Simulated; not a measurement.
# Preparing GaP (F-43m) as a host crystal

Aim: the runs on the perfect crystal GaP (F-43m) that a defect calculation needs first.

Program: an electronic-structure code. Level of theory: plane-wave PAW DFT, PBEsol; relaxation of the host's cell and atoms; PAW set soft_1, in the first sound run; inputs show where later runs differ. Results are calculated unless marked as measured.

### 1. The structure

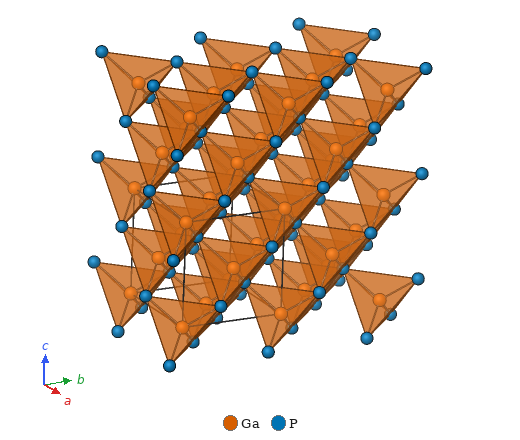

The starting structure, seen slightly off an axis (gallium orange, phosphorus blue). 1×2×2 cells are drawn. This picture shows the conventional cell, with its axes. Some periodic images of atoms are drawn too.

### 2. Host cell relaxation

Lattice and positions are set free, within the symmetry that the program keeps.

cell/input.yaml

```yaml
crystal:
  lattice:
    - [0.0, 2.7258125, 2.7258125]
    - [2.7258125, 0.0, 2.7258125]
    - [2.7258125, 2.7258125, 0.0]
  atoms:
    - { symbol: Ga, position: [0.0, 0.0, 0.0] }
    - { symbol: P, position: [0.75, 0.75, 0.75] }
basis:
  ecutwfc: 420
  xc_grid: 2
hamiltonian:
  xc: pbesol
  pseudopotentials: { kind: paw, paw: { folder: soft_1 }, xc_functional: pbe }
kpoints:
  mp_grid: { grid: [9, 9, 9] }
scf:
  occupations: { method: fixed }
  max_iter: 100
relax:
  f_tol: 0.005
  max_steps: 60
  cell: {}
output:
  forces: true
  stress: true
checkpoint:
  write: "../cell.run"
  compress: false
  write_wavefunctions: false
  write_every: 100000
```

Launch:

```bash
$ dft run input.yaml --threads 32 --pin off --max-ram 84787MiB --backend cuda --events-out ev --progress --plain --runs-dir out --max-vram 78GiB
```

Numbers of over 12 decimals in the logs are rounded to 6 here.

The program printed:

```text
[... repeated set-up lines and file paths are left out, and long positions are rounded to six places ...]
Engine: dft, aarch64-unknown-linux-gnu
Pseudopotentials: kind: paw
Pseudopotential: Ga, paw, valence charge 13, recommended cutoff 420 eV (normal), soft_1/Ga.paw
Pseudopotential: P, paw, valence charge 5, recommended cutoff 420 eV (normal), soft_1/P.paw
Functional definition: PBEsol
  exchange = pbesol_x
  correlation = pbesol_c
[...]
Crystal: 2 atoms, lattice volume = 40.506 Å³
Basis set: ecut = 420 eV, 749 PW (Γ), exchange–correlation on 54×54×54 points (8 copies of the dense FFT grid, shifted against one another)
Bands: 13, of which v1, the nominal top of the filled ones, is band 9 counted from 1 (8 counted from 0)
Symmetry: 24 space group operations
Space group: F-43m (ITA 216), of the structure as read, at distance tolerance 3.4e-5 Å
k-points: 35 of 729 (time reversal used)
Non-local potential: Ga, projectors of the file, l = 0: 2, l = 1: 2, l = 2: 3, l = 3: 1
Non-local potential: P, projectors of the file, l = 0: 2, l = 1: 2, l = 2: 1
PAW form: soft (Blöchl's): semilocal exchange-correlation on the pseudo side does not see the compensation charge
PAW frozen core: Ga, regenerated for the run's functional, and the local potential with it (the file was generated under x = pbe(κ = 0.804, μ = 0.219515), c = pbe(β = 0.066725))
PAW frozen core: P, regenerated for the run's functional, and the local potential with it (the file was generated under x = pbe(κ = 0.804, μ = 0.219515), c = pbe(β = 0.066725))
PAW one-centre angular grid: Ga, 590 points (default); XC on 64 Gauss nodes
PAW one-centre angular grid: P, 110 points (default); XC on 64 Gauss nodes
Initial density: superposition of atomic densities (chi_scale 0.1, normalization cell, long waves kept (reshape's long-wave potential 0.00 eV rms))
Initial wavefunctions: pseudopotential atomic-orbital guess
[...]
Functional: x = pbesol(κ = 0.804, μ = 0.123457), c = pbesol(β = 0.046)
SCF iter   1: F=—  HF=-4484.213619 eV  |Δ(HF+E_count)|=         —  Δρ=4.46e-2  dr2=6.18e-1  Hψ=2464
preconditioner: auto → none  [insulator: Δε(μ)=1.849 eV  Ē_g=15.282 eV  n_scr=14 (ndim 8)  ℏωp=24.8 eV  f_vac=0.000  ε∞_Penn≈3.6]
SCF iter   2: F=—  HF=-4484.072710 eV  |Δ(HF+E_count)|=   1.41e-1  Δρ=2.10e-2  dr2=9.45e-2  Hψ=838
[...]
SCF iter   7: F=-4484.059836 eV  HF=-4484.059836 eV  |Δ(HF+E_count)|=   5.30e-8  Δρ=3.73e-6  dr2=4.76e-9  Hψ=1643
SCF 1 converged in 7 iterations: F = -4484.059836 eV  dr2 = 4.76e-9
  greatest PAW one-centre occupation: 0.994 electrons in one spin orbital (limit 2), on the Ga atom at site 0 (counted from 0), in its partial waves of l = 2
relax step   1: F+E_penalty+E_count = -4484.05983614 eV  Δ(F+E_penalty+E_count) = +0.000e0 eV  max|allowed force component| = 1.284e-16 eV/Å  Δτ_max = 0.0000 Å  P = -0.586 GPa  Ω = 40.506 Å³  (7 SCF iters, dr2 threshold 1.00e-7 eV, accepted)
[... the SCF cycles and remarks between the steps are left out from here to the last step ...]
relax step   2: F+E_penalty+E_count = -4484.06033700 eV  Δ(F+E_penalty+E_count) = -5.009e-4 eV  max|allowed force component| = 2.660e-17 eV/Å  Δτ_max = 0.0000 Å  P = -0.177 GPa  Ω = 40.308 Å³  energy of the carried Pulay correction = +2.829e-5 eV  (4 SCF iters, dr2 threshold 2.00e-7 eV, accepted)
relax step   3: F+E_penalty+E_count = -4484.06039633 eV  Δ(F+E_penalty+E_count) = -5.933e-5 eV  max|allowed force component| = 3.238e-17 eV/Å  Δτ_max = 0.0000 Å  P = +0.002 GPa  Ω = 40.223 Å³  energy of the carried Pulay correction = +4.054e-5 eV  (3 SCF iters, dr2 threshold 7.87e-8 eV, accepted)
[...]
iter 1 solved again at ethr=1.11e-6 eV; its pass at ethr=3.10e-3 eV (dr2=2.00e-4 eV) is discarded
SCF iter   1: F=—  HF=-4484.060326 eV  |Δ(HF+E_count)|=         —  Δρ=1.25e-5  dr2=5.17e-8  Hψ=3634
eigensolver tolerance schedule: the retry pair's looser diagonalisation over-reported the residual by 3873.72 of it (diagonalisation noise at an unbounded share of the residual, at the tolerance the schedule requests for it); [...]
[...]
SCF iter   2: F=—  HF=-4484.060359 eV  |Δ(HF+E_count)|=   3.26e-5  Δρ=8.40e-6  dr2=1.90e-8  Hψ=887
SCF iter   3: F=—  HF=-4484.060359 eV  |Δ(HF+E_count)|=   9.98e-9  Δρ=3.34e-6  dr2=4.25e-9  Hψ=768
SCF iter   4: F=—  HF=-4484.060359 eV  |Δ(HF+E_count)|=   3.03e-9  Δρ=8.35e-7  dr2=1.19e-10  Hψ=769
SCF iter   5: F=-4484.060359 eV  HF=-4484.060359 eV  |Δ(HF+E_count)|=  2.73e-12  Δρ=3.12e-7  dr2=1.95e-11  Hψ=3481
SCF 4 converged in 5 iterations: F = -4484.060359 eV  dr2 = 1.95e-11
relax step   4: F+E_penalty+E_count = -4484.06035884 eV  Δ(F+E_penalty+E_count) = +3.749e-5 eV  max|allowed force component| = 3.643e-17 eV/Å  Δτ_max = 0.0000 Å  P = +0.002 GPa  Ω = 40.223 Å³  stress off target by 1.60e-3 GPa  SCF on the basis re-selected at this cell (its energy is not comparable with the rows above)  (5 SCF iters)
basis re-selected at this cell: Δ(F+E_penalty+E_count) = +3.749e-5 eV, ΔP = -0.000 GPa vs the last step (what re-selecting the basis moved, of the pressure what is left beyond the Pulay correction that the steps carried, after the strain that the cell walked [...]
SCF converged after 5 iterations
Free energy (F): -4484.060359 eV
Harris-Foulkes:  -4484.060359 eV  (|F-HF|=1.00e-11)
Internal energy: -4484.060359 eV  (E = F + TS)
E sigma→0 (E₀):  -4484.060359 eV
Fermi energy:    7.061740 eV
--- Per-component energies (eV) ---
  E_band       = -59.360827
  E_kinetic    = 180.833670
  E_local      = -1672.495382  (includes V_loc(G=0)·N_el)
  E_nonlocal   = -59.186824
  E_hartree    = 1012.201424
  E_xc         = -135.180445
  E_vxc        = -117.378547  (∫ρ·V_xc dr)
  E_paw        = -2495.693859  (= ΣΔE_a)
  E_vpaw       = -415.536324  (= ΣTr[D̂ρ^β])
  E_aug_tail   = -0.000226  (compensation charges beyond the density's cutoff)
  E_ewald      = -1315.447792
  E_core_change = 0.909075  (= ΣΔE_core)
  E_smearing   = -0.000000  (= −TS)
  E_closure    = -0.000000  (closes the sum)
  Σ components = -4484.060359   (vs F -4484.060359, Δ=0.00e0)
--- Forces (eV/Å), atoms counted from 1 ---
  atom   1  Ga    -0.00000000    -0.00000000    -0.00000000
  atom   2  P      0.00000000    -0.00000000    -0.00000000
  max |Σ_I F_I| component: 1.40e-16 eV/Å
--- Stress (GPa, compression-positive) ---
        0.001597       0.000000      -0.000000
       -0.000000       0.001597       0.000000
        0.000000       0.000000       0.001597
  P = ⅓ Tr σ = 0.0016 GPa (0.016 kbar)
--- Band table (eV; the first three rows and the last of 35) ---
  k-point 0: bands = ["-7.5010", "-7.5010", "-7.5010", "-7.3992", [... 5 left out ...] "8.8583", "10.8795", "10.8795", "10.8795"]
  k-point 1: bands = ["-7.5125", "-7.4971", "-7.4971", "-7.3993", [... 5 left out ...] "9.4581", "11.1701", "11.1701", "11.3107"]
  [... further k-points left out ...]
--- Relaxed structure (3 steps of the walk, 3 accepted, 1 SCFs on fresh bases) ---
  F+E_penalty+E_count = -4484.06035884 eV   max|allowed force component| = 3.643e-17 eV/Å   (the final SCF, on the basis selected at the relaxed cell)
  cell:  # Å, volume = 40.2226 Å³
    - [0, 2.719443, 2.719443]
    - [2.719443, 0, 2.719443]
    - [2.719443, 2.719443, 0]
  atoms:
    - { symbol: Ga, position: [0, 0, 0] }
    - { symbol: P, position: [0.750000, 0.750000, 0.750000] }
```

Elapsed: 1.6 s, on 1 × NVIDIA GB200 with 32 threads of Arm Neoverse V2, shared host; peak memory 1 GiB.

The steps of the relaxation:

```csv
step,energy less that of the first step (eV),largest force component (eV/Å),pressure (GPa),volume (Å³)
1,0.0000,0.0000,-0.59,40.51
2,-0.0005,0.0000,-0.18,40.31
3,-0.0006,0.0000,0.00,40.22
4*,-0.0005,0.0000,0.00,40.22
```

Relaxation steps marked * repeat the geometry before them on a plane-wave basis chosen anew for their cell, so energy and pressure can jump there.

The run keeps the 24 symmetry operations that it works with, so distortions that break them were not tested.

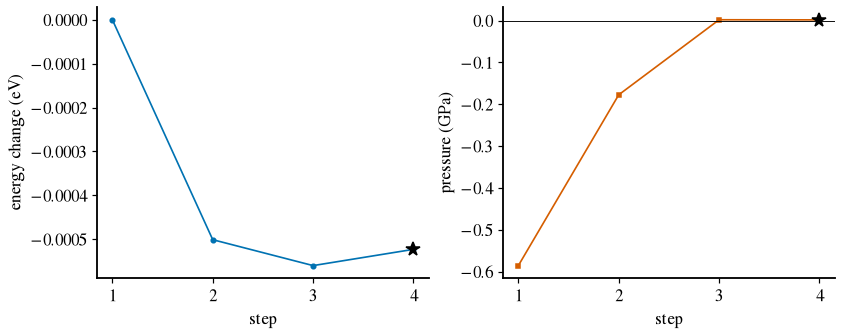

Energy and pressure along the relaxation. Stars mark steps on a basis chosen anew.

```csv
"conventional cell, symmetrised",before,after,change
a (Å),5.452,5.439,-0.2 %
b (Å),5.452,5.439,-0.2 %
c (Å),5.452,5.439,-0.2 %
volume (Å³/atom),20.25,20.11,-0.7 %
```

The relaxed structure:

```xyz
2
Lattice="0.0000 2.7194 2.7194 2.7194 0.0000 2.7194 2.7194 2.7194 0.0000" Properties=species:S:1:pos:R:3 pbc="T T T"
Ga    0.0000    0.0000    0.0000
P     4.0792    4.0792    4.0792
```

This step gave:

```yaml
pressure: 0.001597 GPa
```

The relaxation ends with a pressure of 0.00 GPa.

### 3. Dielectric tensors of the host

The response to a uniform electric field gives the electronic dielectric tensor.

This step: plane-wave PAW DFPT, PBEsol; dielectric tensors, Born charges and zone-centre modes of the host; PAW set soft_1.

eps/input.yaml

```yaml
crystal:
  lattice:
    - [0.0, 2.7194432615, 2.7194432615]
    - [2.7194432615, 0.0, 2.7194432615]
    - [2.7194432615, 2.7194432615, 0.0]
  atoms:
    - { symbol: Ga, position: [0.0, 0.0, 0.0] }
    - { symbol: P, position: [0.75, 0.75, 0.75] }
basis:
  ecutwfc: 420
hamiltonian:
  xc: pbesol
  pseudopotentials: { kind: paw, paw: { folder: soft_1 }, xc_functional: pbe }
kpoints:
  mp_grid: { grid: [8, 8, 8] }
scf:
  occupations: { method: fixed }
  max_iter: 100
phonons:
  method: dfpt
  dielectric: true
  rigid_motions: translations
```

The program printed:

```text
[...]
device memory: the entry about to start is reckoned to put 1.4 GiB on a device that reports 173.1 GiB free (of which the cap on the GPU budget leaves the run 78.0 GiB)
GPU FFT provider: cuFFT
GPU libraries: cuBLAS 13.8.1, cuFFT 12.4.0, cuSOLVER 12.3.2
GPU matrix products: emulated (plane waves: as basis.precision tells), large ones in fixed point in workspaces of 1.00 GiB
Crystal: 2 atoms, lattice volume = 40.223 Å³
Basis set: ecut = 420 eV, 749 PW (Γ), exchange–correlation on 54×54×54 points (8 copies of the dense FFT grid, shifted against one another)
Bands: 13, of which v1, the nominal top of the filled ones, is band 9 counted from 1 (8 counted from 0)
Symmetry: 24 space group operations
k-points: 95 of 512 (irreducible under 4 space group operations, time reversal used)
[...]
GPU buffer pool allocated for 19683 grid points (all kernels)
GPU transforms: local potential and band sums: pruned to the plane-wave sphere, on 25×25×25
[...]
SCF iter   1: F=—  HF=-4484.214727 eV  |Δ(HF+E_count)|=         —  Δρ=4.49e-2  dr2=6.24e-1  Hψ=6682
[...]
SCF iter   8: F=-4484.058787 eV  HF=-4484.058787 eV  |Δ(HF+E_count)|=   2.67e-9  Δρ=2.56e-7  dr2=1.71e-11  Hψ=10408
SCF 1 converged in 8 iterations: F = -4484.058787 eV  dr2 = 1.71e-11
[...]
the response reads at least the filled bands of the reference SCF and the lowest empty band at each k-point, and that SCF's band table does not vouch for those bands. The notice of the band table in this run's record says why
DFPT response loops at Γ: preconditioner auto → none (the input reference at scf.mixing.eps_inf says where Resta's filter doesn't serve); β = 0.50; Broyden in place of MSR1
── the response to a field inside a basis, on 10×10×10 k-points: an SCF that follows is theirs, and a resumed run solves both again ──
Bands: 10, of which v1, the nominal top of the filled ones, is band 9 counted from 1 (8 counted from 0)
k-points: 110
[...]
Eigensolver: Dense (110 Hₖ)
SCF iter   1: F=—  HF=-4484.060699 eV  |Δ(HF+E_count)|=         —  Δρ=1.61e-4  dr2=9.25e-6
[...]
SCF iter   4: F=-4484.060696 eV  HF=-4484.060696 eV  |Δ(HF+E_count)|=   7.00e-8  Δρ=8.23e-6  dr2=2.42e-8
SCF 1 converged in 4 iterations: F = -4484.060696 eV  dr2 = 2.42e-8
[...]
WARN: field response: ε∞ stands inside a basis, on 10×10×10 points; [...]
SCF converged after 8 iterations
Free energy (F): -4484.058787 eV
[...]
Internal energy: -4484.058787 eV  (E = F + TS)
E sigma→0 (E₀):  -4484.058787 eV
Fermi energy:    7.062651 eV
[...]
--- Band table (eV; the first three rows and the last of 95) ---
[...]
[... further k-points left out ...]
--- Phonons (Γ-DFPT): 2 representative perturbations + reference, on 95 of 512 k-points (Σ response iterations 12) ---
  k mesh reduced under 4 symmetry operations, with k and −k counted as one. Each operation leaves every solved perturbation unchanged. A smaller set is not considered because the run solves the response to a homogeneous field
  ASR residual: 2.370e-4 → 0.000e0 eV/Å²; symmetrization residual: 8.691e-7 eV/Å²
  ASR residual per site (eV/Å²): 2.37e-4 9.53e-5
  Γ frequencies (cm⁻¹): 0.00 0.00 0.00 357.11 357.11 357.11
  ε∞ (high-frequency dielectric tensor):
       10.626420     0.000000    -0.000000
        0.000000    10.626420     0.000000
       -0.000000     0.000000    10.626420
  ε⁰ (static dielectric tensor: ions relaxed, cell fixed):
       12.618053     0.000000    -0.000000
        0.000000    12.618053     0.000000
       -0.000000     0.000000    12.618053
  ε⁰ − ε∞ (ionic part):
        1.991633     0.000000    -0.000000
        0.000000     1.991633     0.000000
       -0.000000     0.000000     1.991633
  softest optical mode at Γ: 357.11 cm⁻¹; the repairs (sum rule, projections) moved no ω² at Γ by more than (0.98 cm⁻¹)²
  Born effective charges Z* (e; rows j = field, columns β = displacement):
    site 0:
         2.11013    0.00000    0.00000
        -0.00000    2.11013    0.00000
        -0.00000    0.00000    2.11013
    site 1:
        -2.11013   -0.00000   -0.00000
         0.00000   -2.11013   -0.00000
         0.00000   -0.00000   -2.11013
  Z* charge neutrality: 1.610e-4 e pre-enforcement
  solved inside a basis spanned on kpoints, on 10×10×10 k-points transformed towards the longest dipole: ε∞ is read to err by 2.9e-2, Z* by 1.4e-2 e (field_mesh: kpoints solves on kpoints); Z* is corrected for what the basis lacks
  optical modes at Γ without the LO–TO term, one row a degenerate level:
      ω (cm⁻¹)  modes    IR ((D/Å)²/amu)
        357.11      3            14.3697
  optical modes at Γ + LO–TO along q̂ = [1.0000, 0.0000, 0.0000]:
      ω (cm⁻¹)  modes    IR ((D/Å)²/amu)
        357.11      2             9.5798
        389.14      1             4.7899
  optical modes at Γ + LO–TO along q̂ = [0.0000, 1.0000, 0.0000]:
      ω (cm⁻¹)  modes    IR ((D/Å)²/amu)
        357.11      2             9.5798
        389.14      1             4.7899
  optical modes at Γ + LO–TO along q̂ = [0.0000, 0.0000, 1.0000]:
      ω (cm⁻¹)  modes    IR ((D/Å)²/amu)
        357.11      2             9.5798
        389.14      1             4.7899
```

It took 7.3 s on 1 × NVIDIA GB200 with 32 threads; peak memory 1.3 GiB; 52 s of CPU time.

In the SCF lines HF is the Harris–Foulkes energy and dr2 the Hartree energy of the density residual, in eV; the loop may stop once dr2 is under the threshold and the program's other checks hold. Hψ counts applications of the Hamiltonian.

Electronic dielectric tensor:

```
10.63  0.00  0.00
 0.00 10.63  0.00
 0.00  0.00 10.63
```

Static dielectric tensor:

```
12.62  0.00  0.00
 0.00 12.62  0.00
 0.00  0.00 12.62
```

The electronic dielectric tensor is isotropic, 10.63. The static dielectric tensor is isotropic, 12.62.

### 4. Host on a dense mesh

This step: plane-wave PAW DFT, PBEsol; single point of the defect-free host, a test of the k-point sampling; PAW set soft_1.

dense/input.yaml

```yaml
crystal:
  lattice:
    - [0.0, 2.7194432615, 2.7194432615]
    - [2.7194432615, 0.0, 2.7194432615]
    - [2.7194432615, 2.7194432615, 0.0]
  atoms:
    - { symbol: Ga, position: [0.0, 0.0, 0.0] }
    - { symbol: P, position: [0.75, 0.75, 0.75] }
basis:
  ecutwfc: 420
  xc_grid: 2
hamiltonian:
  xc: pbesol
  pseudopotentials: { kind: paw, paw: { folder: soft_1 }, xc_functional: pbe }
kpoints:
  mp_grid: { grid: [9, 9, 9] }
scf:
  occupations: { method: fermi_dirac, width: 0.01 }
  max_iter: 100
  lower_state_search: "off"
checkpoint:
  write: "../dense.run"
  compress: false
  write_wavefunctions: false
  write_every: 100000
```

The program printed:

```text
[...]
GPU FFT provider: cuFFT
GPU libraries: cuBLAS 13.8.1, cuFFT 12.4.0, cuSOLVER 12.3.2
[...]
Crystal: 2 atoms, lattice volume = 40.223 Å³
Basis set: ecut = 420 eV, 749 PW (Γ), exchange–correlation on 54×54×54 points (8 copies of the dense FFT grid, shifted against one another)
Bands: 13, of which v1, the nominal top of the filled ones, is band 9 counted from 1 (8 counted from 0)
Symmetry: 24 space group operations
[...]
k-points: 35 of 729 (time reversal used)
[...]
GPU buffer pool allocated for 19683 grid points (all kernels)
[...]
SCF iter   1: F=—  HF=-4484.215822 eV  |Δ(HF+E_count)|=         —  Δρ=4.48e-2  dr2=6.21e-1  Hψ=3196
[...]
SCF iter   7: F=-4484.060359 eV  HF=-4484.060359 eV  |Δ(HF+E_count)|=   4.15e-8  Δρ=3.84e-6  dr2=4.11e-9  Hψ=1195
SCF 1 converged in 7 iterations: F = -4484.060359 eV  dr2 = 4.11e-9
[...]
SCF converged after 7 iterations
Free energy (F): -4484.060359 eV
[...]
Internal energy: -4484.060359 eV  (E = F + TS)
E sigma→0 (E₀):  -4484.060359 eV
Fermi energy:    7.787137 eV
[...]
```

Elapsed: 1 s, on 1 × NVIDIA GB200 with 32 threads; peak memory 1 GiB.

[end of part 1 of 2]

[Logs are printed without paths, hosts, clocks, repeated set-up lines and the standing remarks that a program may print on its own settings, such as how far it seeks lower states.]

[Hosts, paths, dates, database ids (printed as entryN), source tags and the programs' standing remarks are cut or masked in the printed files.]

[Runs of the host that timed out are not shown.]

[For some hosts the program warned that the k-mesh of the response run may be too coarse for force constants and the static dielectric constant; such warnings are not always shown.]
